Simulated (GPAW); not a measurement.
# Li K ELNES/XANES of Li2O (Fm-3m) from DFT

What does one-electron theory with a core hole give for the Li K edge of Li2O (Fm-3m)?

Calculated with GPAW 26.7.0; X-ray absorption from dipole matrix elements to empty bands, plane-wave PAW PBE.

## 1. Starting point

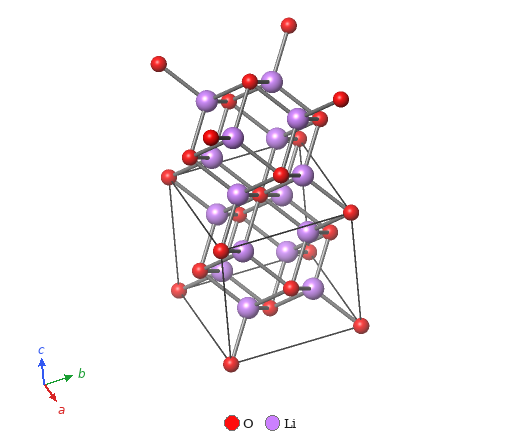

The cell as given, from a free direction (oxygen red, lithium purple). 1×1×2 cells are drawn. This picture shows the conventional cell, with its axes. Some periodic images of atoms are drawn too.

## 2. Ground state of the crystal

The ground state comes first: it tells whether the system has a gap, which decides how the excited electron is treated.

scf.py reads:

```python
import numpy as np
from ase import Atoms
from ase.parallel import parprint, paropen
from gpaw import GPAW, PW, FermiDirac, Mixer, MixerDif, setup_paths
from gpaw.test import gen
setup_paths.insert(0, '.')
gen('Li', name='nch1s', xcname='PBE', corehole=(1, 0, 0), write_xml=True)
from gpaw.mpi import world
world.barrier()

atoms = Atoms('OLi2',
    cell=[[0, 2.305, 2.305],
     [2.305, 0, 2.305],
     [2.305, 2.305, 0]],
    scaled_positions=[[0, 0, 0],
     [0.75, 0.75, 0.75],
     [0.25, 0.25, 0.25]],
    pbc=True)
atoms.calc = calc = GPAW(legacy_gpaw=True, mode=PW(500), xc='PBE', setups={1: 'nch1s'},
    kpts={'size': (9, 9, 9), 'gamma': True}, occupations=FermiDirac(0.05),
    charge=0, mixer=Mixer(0.1, 5, 50), maxiter=150,
    convergence={'density': 0.0001}, txt='scf.txt')
energy = atoms.get_potential_energy() + calc.get_reference_energy()
ef = calc.get_fermi_level()
out = dict(energy=energy, fermi=ef, forces=atoms.get_forces().tolist())
parprint(f'all-electron energy {energy:.4f} eV, Fermi level {ef:.4f} eV')
ev = np.array([[calc.get_eigenvalues(k, s) for k in range(len(calc.get_ibz_k_points()))] for s in range(calc.get_number_of_spins())])
out['homo'], out['lumo'], out['counts'] = ev[ev < ef].max(), ev[ev > ef].min(), sorted(set((ev < ef).sum((0, 2)).tolist()))
out['filled'] = (ev[:, 0] < ef).sum(1).tolist()
import json
with paropen('out.json', 'w') as f:
    json.dump(out, f)
```

Command:

```bash
OMP_NUM_THREADS=1 mpirun -n 4 gpaw python scf.py
```

Numbers of over 12 decimals in the logs are rounded to 6 here.

The program printed:

```text
Input parameters:
  convergence: {density: 0.0001}
  kpts: {gamma: True,
         size: (9, 9, 9)}
  maxiter: 150
  mixer: {backend: pulay,
          beta: 0.1,
          method: separate,
          nmaxold: 5,
          weight: 50}
  mode: {ecut: 500.0,
         name: pw}
  occupations: {fixmagmom: False,
                name: fermi-dirac,
                width: 0.05}
  setups: {1: nch1s}
  xc: PBE

Initialize ...

[... PAW data sets ...]

Reference energy: -2446.427965  # eV

Spin-paired calculation

[... convergence settings ...]
Symmetries present (total): 24
  [... symmetry matrices ...]

729 k-points: 9 x 9 x 9 Monkhorst-Pack grid
35 k-points in the irreducible part of the Brillouin zone
       k-points in crystal coordinates                weights
   0:     0.00000000    0.00000000    0.00000000          1/729
   1:     0.11111111    0.11111111    0.00000000          6/729
   2:     0.11111111    0.11111111    0.11111111          8/729
   3:     0.22222222    0.11111111    0.11111111         12/729
   4:     0.22222222    0.22222222    0.00000000          6/729
   5:     0.22222222    0.22222222    0.11111111         24/729
   6:     0.22222222    0.22222222    0.22222222          8/729
   7:     0.33333333    0.22222222    0.11111111         24/729
   8:     0.33333333    0.22222222    0.22222222         24/729
   9:     0.33333333    0.33333333   -0.33333333         12/729
          ...
  34:     0.44444444    0.44444444    0.44444444          8/729

Wave functions: Plane wave expansion
  Cutoff energy: 500.000 eV
  Number of coefficients (min, max): 609, 634
  Pulay-stress correction: 0.000000 eV/Ang^3 (de/decut=0.000000)
  Using FFTW library
  Wavefunction extrapolation:
    Improved wavefunction reuse through dual PAW basis

Occupation numbers: Fermi-Dirac:
  width: 0.0500  # eV

Eigensolver
   Davidson(niter=2)

Densities:
  Coarse grid: 18*18*18 grid
  Fine grid: 36*36*36 grid
  Total Charge: 0.000000

Density mixing:
  Method: separate
  Backend: pulay
  Linear mixing parameter: 0.1
  old densities: 5
  Width of damping distribution: 1.1
  Damping of long wavelength oscillations: 50

[... Hamiltonian set-up ...]
Number of atoms: 3
Number of atomic orbitals: 12
Number of bands in calculation: 9
Number of valence electrons: 8
Bands to converge: occupied

... initialized

Initializing position-dependent things.

Density initialized from atomic densities
Creating initial wave functions:
  9 bands from LCAO basis set

                  Li

           Li

       O

Atomic positions and initial magnetic moments

Positions:
   0 O      0.000000    0.000000    0.000000    ( 0.0000,  0.0000,  0.0000)
   1 Li     3.457500    3.457500    3.457500    ( 0.0000,  0.0000,  0.0000)
   2 Li     1.152500    1.152500    1.152500    ( 0.0000,  0.0000,  0.0000)

Unit cell:
           periodic     x           y           z      points  spacing
  1. axis:    yes    0.000000    2.305000    2.305000    18     0.1479
  2. axis:    yes    2.305000    0.000000    2.305000    18     0.1479
  3. axis:    yes    2.305000    2.305000    0.000000    18     0.1479

  Lengths:   3.259762   3.259762   3.259762
  Angles:   60.000000  60.000000  60.000000

Effective grid spacing dv^(1/3) = 0.1613

iter:   1   -14.838197
iter:   2   -14.428935   -1.74  -0.78
iter:   3   -14.050004   -1.78  -0.88
iter:   4   -14.037433   -2.58  -1.11
iter:   5   -14.045256   -2.92  -1.59
iter:   6   -14.044847   -4.26  -2.13
iter:   7   -14.044395c  -4.48  -2.26
iter:   8   -14.044394c  -6.71  -3.58
iter:   9   -14.044394c  -6.92  -3.80
iter:  10   -14.044394c  -7.20  -3.90
iter:  11   -14.044394c  -8.88c -4.53c

Converged after 11 iterations.

Dipole moment: (-0.002273, -0.002273, -0.002273) |e|*Ang

Energy contributions relative to reference atoms: (reference = -2446.427965)

Kinetic:        +14.134618
Potential:      -12.163199
External:        +0.000000
XC:             -16.061196
Entropy (-ST):   -0.000000
Local:           +0.045383
SIC:             +0.000000
--------------------------
Free energy:    -14.044394
Extrapolated:   -14.044394

Showing only first 2 kpts
 Kpt  Band  Eigenvalues  Occupancy
  0     2      1.38043    2.00000
  0     3      1.38043    2.00000
  0     4      6.65266    0.00000
  0     5     13.35180    0.00000

  1     2      1.19497    2.00000
  1     3      1.19505    2.00000
  1     4      7.05404    0.00000
  1     5     13.47218    0.00000

Fermi level: 2.61368

Gap: 5.072 eV
Transition (v -> c):
  (s=0, k=0, n=3, [0.00, 0.00, 0.00]) -> (s=0, k=30, n=4, [0.44, 0.44, 0.00])
Direct/indirect transitions are different
Direct gap: 5.272 eV
Transition at: (s=0, k=0, n=3, [0.00, 0.00, 0.00])

Forces in eV/Ang:
  0 O     0.00000   -0.00000   -0.00000
  1 Li    0.00000   -0.00000    0.00000
  2 Li    0.00000    0.00000    0.00000
Scalar-relativistic atomic PBE calculation for Li (Lithium, Z=3)
Core hole in 1s state (1s occupation: 2.0)
300 radial gridpoints.
|------------------------------------------------|
|------------------------------------------------|
[... the atom generator's iteration count ...]

Energy contributions:
-------------------------
Kinetic:       +7.404214
XC:            -1.787076
Potential:    -13.069454
-------------------------
Total:         -7.452316

state      eigenvalue         ekin         rmax
-----------------------------------------------
1s^2.0 :    -1.905612     3.585908        0.361
2s^1.0 :    -0.105634     0.232398        3.134
2p^0.0 :    -0.040062     0.135543        3.841
-----------------------------------------------
(units: Bohr and Hartree)

Generating PAW setup
Kinetic energy of the core from tauc = 7.172750
Cutoffs:
rc(s)=2.000
rc(p)=2.000
rc(d)=2.000
rc(vbar)=1.800
rc(comp)=2.000
rc(nct)=2.000

Kinetic energy of the core states: 7.171816
Charge: 0.0
Core electrons: 2.0
Valence electrons: 1.0
Pseudo-core charge: 0.160290
Shape function alpha=2.500
Pseudo-electron charge 1.157039
state    eigenvalue         norm
--------------------------------
2s(1) :    -0.105634     0.996748
*s    :     0.894366
2p(0) :    -0.040062     0.995801
*p    :     0.959938
*d    :     0.000000
--------------------------------

Diagonalizing with gridspacing h=0.050

state   all-electron     PAW
-------------------------------
2s:      -0.105634    -0.105613
2p:      -0.040062    -0.039956
*d:                    0.026585
*f:                    0.060870
-------------------------------
all-electron energy -2460.4724 eV, Fermi level 2.6137 eV
```

The job ended after 5.3 s (4 MPI ranks of Intel Xeon Platinum 8559C (Emerald Rapids), shared host; peak memory 0.18 GiB; 20 s of CPU time).

The mesh shows a gap of 5.07 eV, so the hole is first treated in a charged cell, without the excited electron.

## 3. Spectrum without a core hole, Li atom 2

Without a hole the spectrum is the empty density of states of the right symmetry on the absorber, weighted by matrix elements. It needs only the small cell and serves as the baseline. The data set with a hole of occupation 0 only carries the core orbital.

The absorber has 4 O at 2.00 Å (tetrahedral, site symmetry -43m).

xas.py reads:

```python
import numpy as np
from ase import Atoms
from ase.parallel import parprint, paropen
from gpaw import GPAW, PW, FermiDirac, Mixer, MixerDif, setup_paths
from gpaw.test import gen
setup_paths.insert(0, '.')
gen('Li', name='nch1s', xcname='PBE', corehole=(1, 0, 0), write_xml=True)
from gpaw.mpi import world
world.barrier()

atoms = Atoms('OLi2',
    cell=[[0, 2.305, 2.305],
     [2.305, 0, 2.305],
     [2.305, 2.305, 0]],
    scaled_positions=[[0, 0, 0],
     [0.75, 0.75, 0.75],
     [0.25, 0.25, 0.25]],
    pbc=True)
atoms.calc = calc = GPAW(legacy_gpaw=True, mode=PW(500), xc='PBE', setups={1: 'nch1s'},
    kpts={'size': (9, 9, 9), 'gamma': True}, occupations=FermiDirac(0.02),
    charge=0, mixer=Mixer(0.1, 5, 50), maxiter=150,
    convergence={'density': 0.0001}, txt='scf.txt')
energy = atoms.get_potential_energy() + calc.get_reference_energy()
ef = calc.get_fermi_level()
out = dict(energy=energy, fermi=ef, forces=atoms.get_forces().tolist())
parprint(f'all-electron energy {energy:.4f} eV, Fermi level {ef:.4f} eV')
ev = np.array([[calc.get_eigenvalues(k, s) for k in range(len(calc.get_ibz_k_points()))] for s in range(calc.get_number_of_spins())])
out['homo'], out['lumo'], out['counts'] = ev[ev < ef].max(), ev[ev > ef].min(), sorted(set((ev < ef).sum((0, 2)).tolist()))
out['filled'] = (ev[:, 0] < ef).sum(1).tolist()

from ase.units import Ha
from gpaw.xas import dipole_matrix_elements
nb = int(calc.get_number_of_electrons() / 2) + 18
top = nb
nscf = calc.fixed_density(kpts={'size': (8, 8, 8), 'gamma': True},
    convergence={'eigenstates': 1.0}, txt='nscf.txt')
nscf.diagonalize_full_hamiltonian(nbands=nb)
cell = atoms.cell.array
ops = [cell.T @ U.T @ np.linalg.inv(cell.T) for U in nscf.wfs.kd.symmetry.op_scc]
filled = [4]  # bands filled in the ground state, by spin
E = np.arange(-25, 34, 0.1)
fwhm = np.interp(E, [4, 25], [0.9, 3.5])
Y, X, zero, highest = 0, 0, 1e9, 1e9
for spin in range(nscf.get_number_of_spins()):
    wfs = nscf.wfs
    A = dipole_matrix_elements(wfs.setups[1])
    eps = np.zeros((wfs.kd.nibzkpts, nb))
    d = np.zeros((3, A.shape[1], wfs.kd.nibzkpts, nb), complex)
    for kpt in wfs.kpt_u:
        if kpt.s == spin and 1 in kpt.P_ani:
            eps[kpt.k] = kpt.eps_n * Ha
            d[:, :, kpt.k] = (kpt.weight * wfs.nspins / 2) ** 0.5 * np.inner(A, kpt.P_ani[1])
    world.sum(eps)
    world.sum(d)
    T = np.einsum('amkn,bmkn->abkn', d, d.conj()).real
    T = sum(np.einsum('ai,ijkn,bj->abkn', R, T, R) for R in ops) / len(ops)
    empty = np.ones_like(eps, bool) & (np.arange(nb) >= filled[spin])
    zero, highest = min(zero, eps[empty].min()), min(highest, eps[:, top - 1].min())
    lines = [(eps, T, empty)] if spin == 0 else lines + [(eps, T, empty)]
for eps, T, empty in lines:
    f = np.einsum('aakn->akn', T).reshape(3, -1)
    x = eps.ravel() - zero
    w = np.interp(x, E, fwhm) / 2.35482
    g = np.exp(-0.5 * ((E[:, None] - x) / w) ** 2) / (w * (2 * np.pi) ** 0.5)
    Y = Y + (f * empty.ravel()) @ g.T
    X = X + (f * ~empty.ravel()) @ g.T
out.update(E=E.round(2).tolist(), xas=Y.tolist(), xes=X.tolist(), zero=zero, valid=highest - zero, nk=len(eps), nb=nb)
for i in range(0, len(E), 10):
    parprint(f'{E[i]:7.2f}', *(f'{v:10.3e}' for v in Y[:, i]))
import json
with paropen('out.json', 'w') as f:
    json.dump(out, f)
```

Command:

```bash
OMP_NUM_THREADS=1 mpirun -n 4 gpaw python xas.py
```

The program printed:

```text
Input parameters:
  convergence: {density: 0.0001}
  kpts: {gamma: True,
         size: (9, 9, 9)}
  maxiter: 150
  mixer: {backend: pulay,
          beta: 0.1,
          method: separate,
          nmaxold: 5,
          weight: 50}
  mode: {ecut: 500.0,
         name: pw}
  occupations: {fixmagmom: False,
                name: fermi-dirac,
                width: 0.02}
  setups: {1: nch1s}
  xc: PBE

Initialize ...

[...]
*p    :     0.959938
*d    :     0.000000
--------------------------------

Diagonalizing with gridspacing h=0.050

state   all-electron     PAW
-------------------------------
2s:      -0.105634    -0.105613
2p:      -0.040062    -0.039956
*d:                    0.026585
*f:                    0.060870
-------------------------------
all-electron energy -2460.4724 eV, Fermi level 2.6137 eV
[...]
32.00  9.488e-04  9.488e-04  9.488e-04
  33.00  9.016e-04  9.016e-04  9.016e-04
[key lines of the parts left out:]
Converged after 11 iterations.
Dipole moment: (-0.002273, -0.002273, -0.002273) |e|*Ang
Free energy:    -14.044394
Fermi level: 2.61368
```

Elapsed: 9.6 s, on 4 MPI ranks; peak memory 0.22 GiB.

The Li K spectrum, Li atom 2, no core hole (energy from the lowest empty level; intensity scaled to a mean of 1 over the first 20 eV):

| E (eV) | intensity |
| --- | --- |
| -2.0 | 0.00 |
| -0.5 | 0.01 |
| 1.0 | 0.35 |
| 2.5 | 0.51 |
| 4.0 | 0.05 |
| 5.5 | 1.07 |
| 7.0 | 2.09 |
| 8.5 | 2.28 |
| 10.0 | 0.75 |
| 11.5 | 0.83 |
| 13.0 | 1.03 |
| 14.5 | 0.89 |
| 16.0 | 0.74 |
| 17.5 | 1.08 |
| 19.0 | 1.48 |
| 20.5 | 1.51 |
| 22.0 | 1.19 |
| 23.5 | 0.78 |
| 25.0 | 0.60 |
| 26.5 | 0.48 |
| 28.0 | 0.34 |
| 29.5 | 0.28 |
| 31.0 | 0.26 |

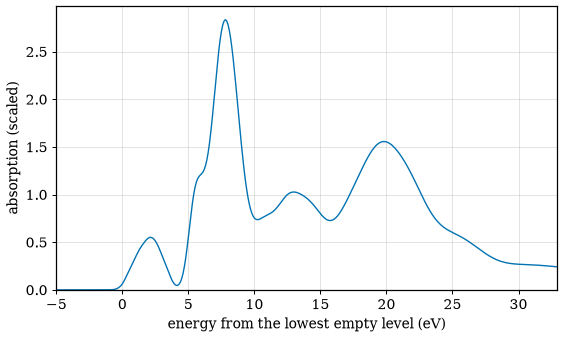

The Li K edge, Li atom 2, no core hole: main maxima at 7.8, 13.0 and 19.8 eV.

Main maxima below 24 eV (height): 2.1 eV (0.55), 7.8 eV (2.84), 13.0 eV (1.03) and 19.8 eV (1.56). A K edge sees empty p states on the absorber.

The same matrix elements for filled bands give the Li K emission of Li atom 2 (ground-state approximation; energy from the lowest empty level, largest value 1):

| E (eV) | emission |
| --- | --- |
| -24.0 | 0.00 |
| -22.5 | 0.00 |
| -21.0 | 0.04 |
| -19.5 | 0.04 |
| -18.0 | 0.00 |
| -16.5 | 0.00 |
| -15.0 | 0.00 |
| -13.5 | 0.00 |
| -12.0 | 0.00 |
| -10.5 | 0.00 |
| -9.0 | 0.00 |
| -7.5 | 0.44 |
| -6.0 | 1.00 |
| -4.5 | 0.03 |
| -3.0 | 0.00 |
| -1.5 | 0.00 |
| 0.0 | 0.00 |
| 1.5 | 0.00 |
| 3.0 | 0.00 |

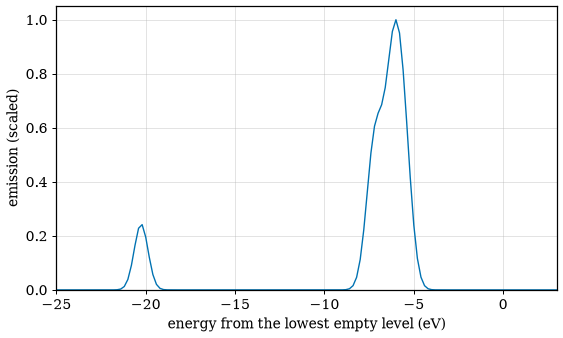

X-ray emission from the filled bands.

Emission maxima: -20.2 eV (0.24) and -6.0 eV (1.00).

## 4. Reference energy of the supercell

The photon energy needs a difference of total energies, so the cell and mesh of the coming hole run are first run without a hole.

scf.py, as its differences from that of step 2:

```diff
@@ -10,12 +10,33 @@
 
-atoms = Atoms('OLi2',
-    cell=[[0, 2.305, 2.305],
-     [2.305, 0, 2.305],
-     [2.305, 2.305, 0]],
+atoms = Atoms('O8Li16',
+    cell=[[0, 4.61, 4.61],
+     [4.61, 0, 4.61],
+     [4.61, 4.61, 0]],
     scaled_positions=[[0, 0, 0],
-     [0.75, 0.75, 0.75],
-     [0.25, 0.25, 0.25]],
+     [0, 0, 0.5],
+     [0, 0.5, 0],
+     [0.5, 0, 0],
+     [0, 0.5, 0.5],
+     [0.5, 0, 0.5],
+     [0.5, 0.5, 0],
+     [0.5, 0.5, 0.5],
+     [0.375, 0.375, 0.375],
+     [0.375, 0.375, 0.875],
+     [0.375, 0.875, 0.375],
+     [0.875, 0.375, 0.375],
+     [0.375, 0.875, 0.875],
+     [0.875, 0.375, 0.875],
+     [0.875, 0.875, 0.375],
+     [0.875, 0.875, 0.875],
+     [0.125, 0.125, 0.125],
+     [0.125, 0.125, 0.625],
+     [0.125, 0.625, 0.125],
+     [0.625, 0.125, 0.125],
+     [0.125, 0.625, 0.625],
+     [0.625, 0.125, 0.625],
+     [0.625, 0.625, 0.125],
+     [0.625, 0.625, 0.625]],
     pbc=True)
-atoms.calc = calc = GPAW(legacy_gpaw=True, mode=PW(500), xc='PBE', setups={1: 'nch1s'},
-    kpts={'size': (9, 9, 9), 'gamma': True}, occupations=FermiDirac(0.05),
+atoms.calc = calc = GPAW(legacy_gpaw=True, mode=PW(500), xc='PBE', setups={8: 'nch1s'},
+    kpts={'size': (4, 4, 4), 'gamma': True}, occupations=FermiDirac(0.02),
     charge=0, mixer=Mixer(0.1, 5, 50), maxiter=150,
```

Command:

```bash
OMP_NUM_THREADS=1 mpirun -n 4 gpaw python scf.py
```

The program printed:

```text
Input parameters:
  convergence: {density: 0.0001}
  kpts: {gamma: True,
         size: (4, 4, 4)}
  maxiter: 150
  mixer: {backend: pulay,
          beta: 0.1,
          method: separate,
          nmaxold: 5,
          weight: 50}
  mode: {ecut: 500.0,
         name: pw}
  occupations: {fixmagmom: False,
                name: fermi-dirac,
                width: 0.02}
  setups: {8: nch1s}
  xc: PBE

Initialize ...

[...]
--------------------------------
2s(1) :    -0.105634     0.996748
*s    :     0.894366
2p(0) :    -0.040062     0.995801
*p    :     0.959938
*d    :     0.000000
--------------------------------

Diagonalizing with gridspacing h=0.050

state   all-electron     PAW
-------------------------------
2s:      -0.105634    -0.105613
2p:      -0.040062    -0.039956
*d:                    0.026585
*f:                    0.060870
-------------------------------
all-electron energy -19683.4760 eV, Fermi level 2.6045 eV
[key lines of the parts left out:]
Converged after 13 iterations.
Dipole moment: (0.001682, 0.001682, 0.001682) |e|*Ang
Free energy:   -112.052430
Fermi level: 2.60454
```

Elapsed: 29 s, on 4 MPI ranks; peak memory 0.35 GiB.

Reference energy: -19683.476 eV with the cores included.

(Part 1 of 3 ends here.)

[Banner, clock and machine lines of the logs are left out without a mark of their own.]

[Logs are printed without paths, hosts, clocks, repeated set-up lines and the standing remarks that a program may print on its own settings, such as how far it seeks lower states.]

[Hosts, paths, dates, database ids (printed as entryN), source tags and the programs' standing remarks are cut or masked in the printed files.]

[Lists of maxima count a maximum above −3 eV only where it reaches 4 % of the highest in the window and stands out from its surroundings by 2 % of it (1.5 % where it reaches 55 %); shoulders and weaker maxima are passed over, and of the rest the first, up to two pre-edge ones and the few strongest are named.]
